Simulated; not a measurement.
# Si: two normal modes frozen in, part 2 of 3

A grid of calculations on Si (I4/mmm, No. 139; 4 atoms in the cell), to see where the energy is lowest and how it rises around there.

DFT LDA, scalar-relativistic, plane waves, PAW. Earlier steps stand in the parts before.

## Step 4: The zero of the map

The input, input.yaml:

```yaml
crystal:
  lattice:
    - [-3.3010168807, 3.3010168807, 1.9082539665]
    - [3.3010168807, -3.3010168807, 1.9082539665]
    - [3.3010168807, 3.3010168807, -1.9082539665]
  atoms:
    - { symbol: Si, position: [0.1788454376, 0.1788454376, 0.3576908752] }
    - { symbol: Si, position: [0.8211545624, 0.8211545624, 0.6423091248] }
    - { symbol: Si, position: [0.1788454376, 0.8211545624, 0.0] }
    - { symbol: Si, position: [0.8211545624, 0.1788454376, 0.0] }
basis:
  ecutwfc: 420
kpoints:
  mp_grid: { grid: [10, 10, 10] }
hamiltonian:
  xc: lda
  pseudopotentials: { kind: paw, paw: { folder: soft_1 } }
scf:
  occupations: { method: gaussian, width: 0.03 }
output:
  forces: true
  stress: true
  eigenvalues: true
  write_density: true
  write_potential: true
  elf: true
  volumetric_format: npy
```

Launch:

```sh
> dft run input.yaml --threads 1 --pin off --max-ram 2048MiB --backend cpu --events-out ev --progress --plain --runs-dir out
```

The program printed, cut to the lines that bear on the results:

```text
Warning: <dir> the record states the generating functional pbe (its physics header spells it `PBE`), which answers neither for hamiltonian.xc's functional nor for the lda family's — results may be inconsistent (PPs are generated against a specific XC)
Warning: RAYON_NUM_THREADS=1 ignored (pool sized by the plan → 1); use --threads N
[...]
Pseudopotentials: kind: paw
Pseudopotential: Si, paw, valence charge 4, recommended cutoff 420 eV (normal), <dir>
Functional definition: SPW92
[...]
Crystal: 4 atoms, lattice volume = 83.175 Å³
Basis set: ecut = 420 eV, 1631 PW (Γ)
[...]
--- Forces (eV/Å), atoms counted from 1 ---
  atom   1  Si    -0.00356439    -0.00356439     0.00000000
  atom   2  Si     0.00356439     0.00356439     0.00000000
  atom   3  Si     0.00356439    -0.00356439     0.00000000
  atom   4  Si    -0.00356439     0.00356439     0.00000000
[...]
--- Stress (GPa, compression-positive) ---
        0.047666       0.000000       0.000000
        0.000000       0.047666       0.000000
        0.000000       0.000000      -0.026449
  P = ⅓ Tr σ = 0.0230 GPa (0.230 kbar)
--- Band table (eV; the first three rows and the last of 102) ---
  k-point 0: bands = ["-6.3406", "-2.0227", "0.2241", "0.2241", "2.0090", "4.3492", "4.3492", "5.2938", "7.2339", "7.4193", "7.4193", "8.1182"]
[...]
```

Wall time 18 s (1 thread of Arm Neoverse N1, shared host); peak memory 0.35 GiB.

Axes a, b and c in the maps are those of this run's conventional cell (a, b, c = 6.602, 6.602, 3.817 Å).

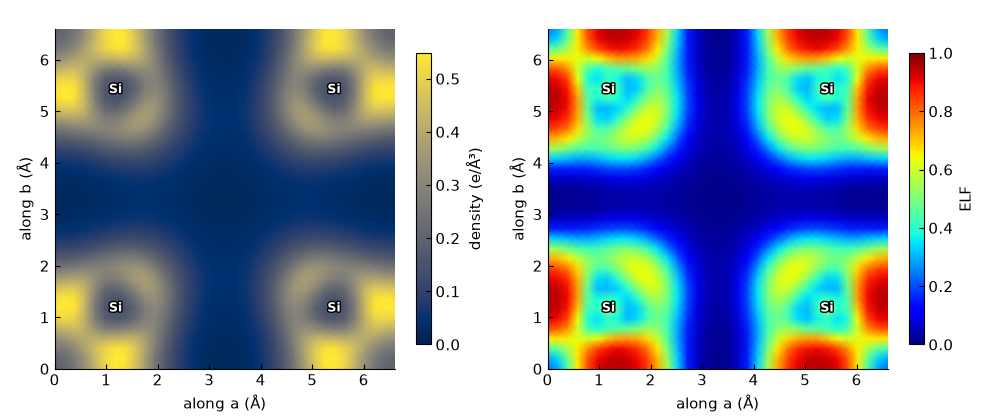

Density (left) and ELF (right) in a lattice plane of the grid's cell (edges 6.60 and 6.60 Å, at 0.000 of the third edge), which holds Si. Only atoms in the plane are labelled. Both are smooth fields of the valence electrons: close to the nuclei they are not physical.

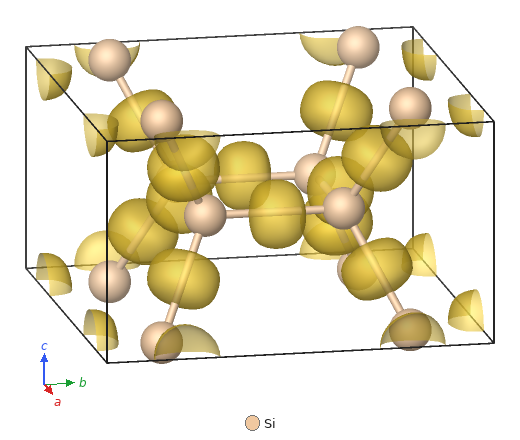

Surface of ELF = 0.85, drawn in one cell.

Outside the cores ELF peaks at 0.95 on the Si–Si line, 1.2 Å from Si.

## Step 5: Zone-centre phonons by finite displacements

Changes to input.yaml since step 4:

```diff
@@ -20,8 +20,8 @@
 output:
-  forces: true
-  stress: true
   eigenvalues: true
-  write_density: true
-  write_potential: true
-  elf: true
-  volumetric_format: npy
+phonons:
+  method: fd
+  supercell: [1, 1, 1]
+  amplitude: 0.02
+  eigenvectors: true
+  dielectric: false
```

Launch:

```sh
> dft run input.yaml --threads 1 --pin off --max-ram 2048MiB --backend cpu --events-out ev --progress --plain --runs-dir out
```

The program printed, cut to the lines that bear on the results:

```text
Warning: <dir> the record states the generating functional pbe (its physics header spells it `PBE`), which answers neither for hamiltonian.xc's functional nor for the lda family's — results may be inconsistent (PPs are generated against a specific XC)
Warning: RAYON_NUM_THREADS=1 ignored (pool sized by the plan → 1); use --threads N
[...]
[... 3 set-up lines as earlier in the session ...]
[...]
Crystal: 4 atoms, lattice volume = 83.175 Å³
Basis set: ecut = 420 eV, 1631 PW (Γ)
Bands: 12, of which v1, the nominal top of the filled ones, is band 8 counted from 1 (7 counted from 0)
[... 1 set-up line as earlier in the session ...]
[...]
WARN: the harmonic batch is taken at displacements of 0.01 Å and a dr2 threshold of 1.0e-9 eV from here on, in place of the typed 0.02 Å and 1.0e-9 eV, a step that its levels, its solves or its constants may not bear out (scf.occupations.method, Limitations)
[...]
  symmetry images taken by loose's conditions (phonons.symmetry_images: auto; settled by the asymmetry read); asymmetry of the core-correction force 2.5e-8 eV/Å at the most on a site, 1.0e-7 eV/Å summed over every site of the supercell
  ASR residual: 2.601e-4 → 0.000e0 eV/Å²; symmetrization residual: 8.415e-5 eV/Å²
  largest component of a force at the reference: 3.6e-3 eV/Å
  ASR residual per site (eV/Å²): 2.60e-4 2.60e-4 2.60e-4 2.60e-4
  Γ frequencies (cm⁻¹): 0.00 0.00 0.00 135.15 196.77 397.95 397.95 405.03 416.13 497.16 497.16 538.22
  density of states and harmonic sums: on the 19×19×13 q-mesh, interpolated from the force constants of a 1×1×1 supercell (no non-analytic term)
  largest difference from the sums on the solved wave vectors: F 3.92e-1 eV, S 6.51e-4 and C_V 2.58e-4 eV/K
[...]
```

Wall time 6.1 min (1 thread of Arm Neoverse N1, shared host); peak memory 0.57 GiB.

The modes, lowest first (cm⁻¹, without the LO–TO term): 1: 0, 2: 0, 3: 0, 4: 135, 5: 197, 6: 398, 7: 398, 8: 405, 9: 416, 10: 497, 11: 497, 12: 538. Three modes near zero are the rigid translations.

## Step 6: Plan of the scan

The energy is mapped over two normal modes frozen in (zone-centre modes of the cell shown).

- amplitude of mode 7 (398 cm⁻¹), largest displacement: 7 values from −0.06 to 0.06 Å
- amplitude of mode 10 (497 cm⁻¹), largest displacement: 7 values from −0.06 to 0.06 Å

Nothing else is relaxed (the cell and all other modes fixed). Energies count from the relaxed high-symmetry cell. Points are written as (first, second).

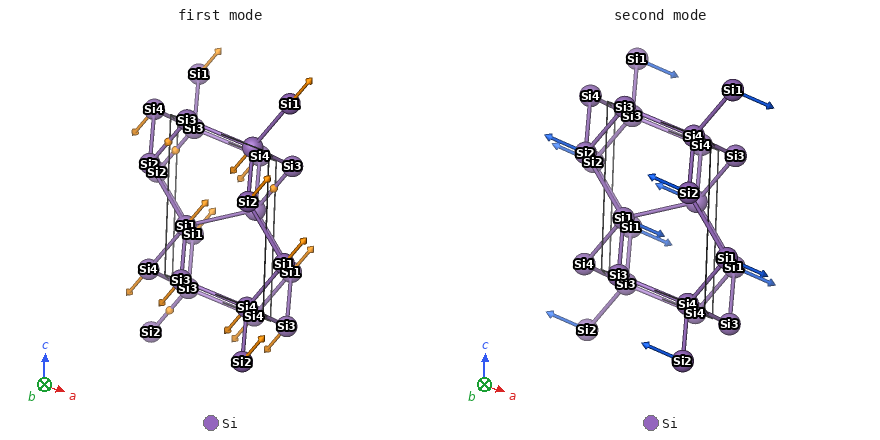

The reference structure; its two panels give the patterns of the first and the second mode as arrows.

The patterns, per unit of each coordinate (Å):

```csv
atom,x1,y1,z1,x2,y2,z2
Si1,0.000,1.000,0.000,0.000,0.000,1.000
Si2,0.000,1.000,0.000,0.000,0.000,-1.000
Si3,0.000,-1.000,0.000,0.000,0.000,0.000
Si4,0.000,-1.000,0.000,0.000,0.000,0.000
```

Below, 8 of the grid's runs; all are launched alike.

## Step 7: The run at (−0.06 Å, −0.06 Å)

The input, input.yaml:

```yaml
crystal:
  lattice:
    - [-3.3010168807, 3.3010168807, 1.9082539665]
    - [3.3010168807, -3.3010168807, 1.9082539665]
    - [3.3010168807, 3.3010168807, -1.9082539665]
  atoms:
    - { symbol: Si, position: [0.1540361511, 0.1631242597, 0.3486027666] }
    - { symbol: Si, position: [0.8277876316, 0.8368757403, 0.6332210162] }
    - { symbol: Si, position: [0.1879335462, 0.8211545624, 0.0090881086] }
    - { symbol: Si, position: [0.830242671, 0.1788454376, 0.0090881086] }
basis:
  ecutwfc: 420
kpoints:
  mp_grid: { grid: [10, 10, 10] }
hamiltonian:
  xc: lda
  pseudopotentials: { kind: paw, paw: { folder: soft_1 } }
scf:
  occupations: { method: gaussian, width: 0.03 }
output:
  forces: true
  stress: true
  eigenvalues: true
```

Launch:

```sh
> dft run input.yaml --threads 1 --pin off --max-ram 2048MiB --backend cpu --events-out ev --progress --plain --runs-dir out
```

The program printed, cut to the lines that bear on the results:

```text
Warning: <dir> the record states the generating functional pbe (its physics header spells it `PBE`), which answers neither for hamiltonian.xc's functional nor for the lda family's — results may be inconsistent (PPs are generated against a specific XC)
Warning: RAYON_NUM_THREADS=1 ignored (pool sized by the plan → 1); use --threads N
[...]
[... 3 set-up lines as earlier in the session ...]
[...]
Crystal: 4 atoms, lattice volume = 83.175 Å³
Basis set: ecut = 420 eV, 1631 PW (Γ)
[...]
--- Forces (eV/Å), atoms counted from 1 ---
  atom   1  Si    -0.19548419     1.06365667     1.51004023
  atom   2  Si     0.19345141     0.95350983    -1.54146772
  atom   3  Si     0.03387591    -0.79193621     0.00671220
  atom   4  Si    -0.03184744    -1.22521467     0.02471627
[...]
--- Stress (GPa, compression-positive) ---
        0.028583       0.234055      -1.779743
        0.234055       1.936242      -1.833192
       -1.779743      -1.833192       0.605079
  P = ⅓ Tr σ = 0.8566 GPa (8.566 kbar)
--- Band table (eV; the first three rows and the last of 504) ---
  k-point 0: bands = ["-6.3745", "-2.0527", "0.1773", "0.2290", "1.9659", "4.3115", "4.3933", "5.3354", "7.1584", "7.3720", "7.3979", "8.0503"]
[...]
```

Wall time 1.9 min (1 thread of Arm Neoverse N1, shared host); peak memory 0.79 GiB.

Energy on the map's scale: 211 meV.

## Step 8: Grid point (−0.02 Å, −0.06 Å)

The input, input.yaml:

```yaml
crystal:
  lattice:
    - [-3.3010168807, 3.3010168807, 1.9082539665]
    - [3.3010168807, -3.3010168807, 1.9082539665]
    - [3.3010168807, 3.3010168807, -1.9082539665]
  atoms:
    - { symbol: Si, position: [0.1600948902, 0.1631242597, 0.3546615057] }
    - { symbol: Si, position: [0.8338463707, 0.8368757403, 0.6392797553] }
    - { symbol: Si, position: [0.1818748071, 0.8211545624, 0.0030293695] }
    - { symbol: Si, position: [0.8241839319, 0.1788454376, 0.0030293695] }
basis:
  ecutwfc: 420
kpoints:
  mp_grid: { grid: [10, 10, 10] }
hamiltonian:
  xc: lda
  pseudopotentials: { kind: paw, paw: { folder: soft_1 } }
scf:
  occupations: { method: gaussian, width: 0.03 }
output:
  forces: true
  stress: true
  eigenvalues: true
```

Launch:

```sh
> dft run input.yaml --threads 1 --pin off --max-ram 2048MiB --backend cpu --events-out ev --progress --plain --runs-dir out
```

The program printed, cut to the lines that bear on the results:

```text
[...]
SCF converged after 8 iterations
Free energy (F): -2434.040163 eV
[...]
E sigma→0 (E₀):  -2434.040133 eV
Entropy (-TS):   -0.000060 eV (-0.015 meV/atom)
Fermi energy:    6.021733 eV
[...]
--- Forces (eV/Å), atoms counted from 1 ---
  atom   1  Si    -0.17656909     0.17769691     1.53081008
  atom   2  Si     0.17583905     0.47522446    -1.54031881
  atom   3  Si     0.01464535    -0.31330242     0.00378127
  atom   4  Si    -0.01391127    -0.33961263     0.00572485
[...]
--- Stress (GPa, compression-positive) ---
        0.221652       0.231929      -1.773071
        0.231929       0.432291      -1.778874
       -1.773071      -1.778874       0.554726
  P = ⅓ Tr σ = 0.4029 GPa (4.029 kbar)
--- Band table (eV; the first three rows and the last of 504) ---
  k-point 0: bands = ["-6.3526", "-2.0522", "0.2158", "0.2219", "1.9820", "4.3359", "4.4047", "5.3056", "7.1543", "7.3837", "7.4089", "8.1062"]
[...]
```

Run time: 1.9 min. Hardware: 1 thread of Arm Neoverse N1, shared host; peak memory 0.79 GiB.

On the map this point reads 105 meV.

## Step 9: A further run, with the input changed

Changes to input.yaml since step 8:

```diff
@@ -18,6 +18,7 @@
 scf:
-  occupations: { method: gaussian, width: 0.03 }
+  occupations: { method: methfessel_paxton, width: 1.0 }
+  max_iter: 50
 output:
   forces: true
+  eigenvalues: true
   stress: true
-  eigenvalues: true
```

Launch:

```sh
> dft run input.yaml --threads 1 --pin off --max-ram 2048MiB --backend cpu --events-out ev --progress --plain --runs-dir out
```

The program printed, cut to the lines that bear on the results:

```text
Warning: <dir> the record states the generating functional pbe (its physics header spells it `PBE`), which answers neither for hamiltonian.xc's functional nor for the lda family's — results may be inconsistent (PPs are generated against a specific XC)
Warning: RAYON_NUM_THREADS=1 ignored (pool sized by the plan → 1); use --threads N
band count auto-derived: 14 (N_el = 16.0; filled up to band 8; 12 by the electrons, moments and atoms)
[...]
[... 3 set-up lines as earlier in the session ...]
[...]
  atom   1  Si    -0.19095450     0.16738564     1.50446880
  atom   2  Si     0.19053651     0.49538121    -1.51655702
  atom   3  Si     0.02868083    -0.33311399     0.00511184
  atom   4  Si    -0.02826591    -0.32965288     0.00697582
[...]
--- Stress (GPa, compression-positive) ---
       -0.029397       0.232882      -1.846671
        0.232882       0.179286      -1.852235
       -1.846671      -1.852235       0.415468
  P = ⅓ Tr σ = 0.1885 GPa (1.885 kbar)
--- Band table (eV; the first three rows and the last of 504) ---
  k-point 0: bands = ["-6.3522", "-2.0517", "0.2155", "0.2215", "1.9826", "4.3371", "4.4042", "5.3038", "7.1579", "7.3822", "7.4072", "8.1077", "8.1645", "8.8860"]
[...]
```

It took 1.8 min on 1 thread of Arm Neoverse N1, shared host; peak memory 0.84 GiB.

## Step 10: Can this result be trusted?

The program finished normally, with warnings (pseudo functional mismatch). Its log warns: «<dir> the record states the generating functional pbe (its physics header spells it `PBE`) ...»

The suspect setting: scf.occupations.method is methfessel_paxton; scf.occupations.width is 1.0. The width is far wider than usual, so occupations near the Fermi level are blurred and the entropy term grows.

To undo it: set scf.occupations.method to gaussian and scf.occupations.width to 0.03.

```csv
run,ending,energy change,pressure (GPa),gap (eV),force (eV/Å),cycles,time
step 8,converged,0,0.4,0.00,1.62,8,1.9 min
altered,converged,+3.8 meV/atom (σ→0),0.2,0.00,1.61,8,1.8 min
```

Changing the smearing moves the energy by +3.8 meV/atom (σ→0 values).

## Step 11: The run at (0.00 Å, −0.02 Å)

The input, input.yaml:

```yaml
crystal:
  lattice:
    - [-3.3010168807, 3.3010168807, 1.9082539665]
    - [3.3010168807, -3.3010168807, 1.9082539665]
    - [3.3010168807, 3.3010168807, -1.9082539665]
  atoms:
    - { symbol: Si, position: [0.173605045, 0.173605045, 0.3576908752] }
    - { symbol: Si, position: [0.826394955, 0.826394955, 0.6423091248] }
    - { symbol: Si, position: [0.1788454376, 0.8211545624, 0.0] }
    - { symbol: Si, position: [0.8211545624, 0.1788454376, 0.0] }
basis:
  ecutwfc: 420
kpoints:
  mp_grid: { grid: [10, 10, 10] }
hamiltonian:
  xc: lda
  pseudopotentials: { kind: paw, paw: { folder: soft_1 } }
scf:
  occupations: { method: gaussian, width: 0.03 }
output:
  forces: true
  stress: true
  eigenvalues: true
```

Launch:

```sh
> dft run input.yaml --threads 1 --pin off --max-ram 2048MiB --backend cpu --events-out ev --progress --plain --runs-dir out
```

The program printed, cut to the lines that bear on the results:

```text
[...]
SCF converged after 7 iterations
Free energy (F): -2434.135076 eV
[...]
E sigma→0 (E₀):  -2434.135076 eV
Entropy (-TS):   -0.000000 eV (-0.000 meV/atom)
Fermi energy:    5.977628 eV
[...]
--- Forces (eV/Å), atoms counted from 1 ---
  atom   1  Si    -0.02196740    -0.02196740     0.51093385
  atom   2  Si     0.02196740     0.02196740    -0.51093385
  atom   3  Si     0.00434205    -0.00434205     0.00000000
  atom   4  Si    -0.00434205     0.00434205     0.00000000
[...]
--- Stress (GPa, compression-positive) ---
        0.071248       0.027179      -0.580364
        0.027179       0.071248      -0.580364
       -0.580364      -0.580364       0.038308
  P = ⅓ Tr σ = 0.0603 GPa (0.603 kbar)
--- Band table (eV; the first three rows and the last of 282) ---
  k-point 0: bands = ["-6.3416", "-2.0259", "0.2237", "0.2239", "2.0062", "4.3481", "4.3557", "5.2948", "7.2245", "7.4156", "7.4184", "8.1176"]
[...]
```

Wall time 36 s (1 thread of Arm Neoverse N1, shared host); peak memory 0.48 GiB.

Energy on the map's scale: 10 meV.

## Step 12: Grid point (0.00 Å, −0.06 Å)

Changes to input.yaml since step 11:

```diff
@@ -6,4 +6,4 @@
   atoms:
-    - { symbol: Si, position: [0.173605045, 0.173605045, 0.3576908752] }
-    - { symbol: Si, position: [0.826394955, 0.826394955, 0.6423091248] }
+    - { symbol: Si, position: [0.1631242597, 0.1631242597, 0.3576908752] }
+    - { symbol: Si, position: [0.8368757403, 0.8368757403, 0.6423091248] }
     - { symbol: Si, position: [0.1788454376, 0.8211545624, 0.0] }
```

Launch:

```sh
> dft run input.yaml --threads 1 --pin off --max-ram 2048MiB --backend cpu --events-out ev --progress --plain --runs-dir out
```

The program printed, cut to the lines that bear on the results:

```text
Warning: <dir> the record states the generating functional pbe (its physics header spells it `PBE`), which answers neither for hamiltonian.xc's functional nor for the lda family's — results may be inconsistent (PPs are generated against a specific XC)
Warning: RAYON_NUM_THREADS=1 ignored (pool sized by the plan → 1); use --threads N
[...]
[... 3 set-up lines as earlier in the session ...]
[...]
Crystal: 4 atoms, lattice volume = 83.175 Å³
Basis set: ecut = 420 eV, 1631 PW (Γ)
[...]
--- Forces (eV/Å), atoms counted from 1 ---
  atom   1  Si    -0.17407458    -0.17407458     1.53672308
  atom   2  Si     0.17407458     0.17407458    -1.53672308
  atom   3  Si     0.01208998    -0.01208998     0.00000000
  atom   4  Si    -0.01208998     0.01208998     0.00000000
[...]
--- Stress (GPa, compression-positive) ---
        0.246522       0.231360      -1.772228
        0.231360       0.246522      -1.772228
       -1.772228      -1.772228       0.546798
  P = ⅓ Tr σ = 0.3466 GPa (3.466 kbar)
--- Band table (eV; the first three rows and the last of 282) ---
  k-point 0: bands = ["-6.3499", "-2.0521", "0.2200", "0.2218", "1.9840", "4.3382", "4.4069", "5.3019", "7.1538", "7.3852", "7.4103", "8.1114"]
[...]
```

Wall time 33 s (1 thread of Arm Neoverse N1, shared host); peak memory 0.48 GiB.

That is 92 meV from the zero.

(Part 2 of 3 ends here.)
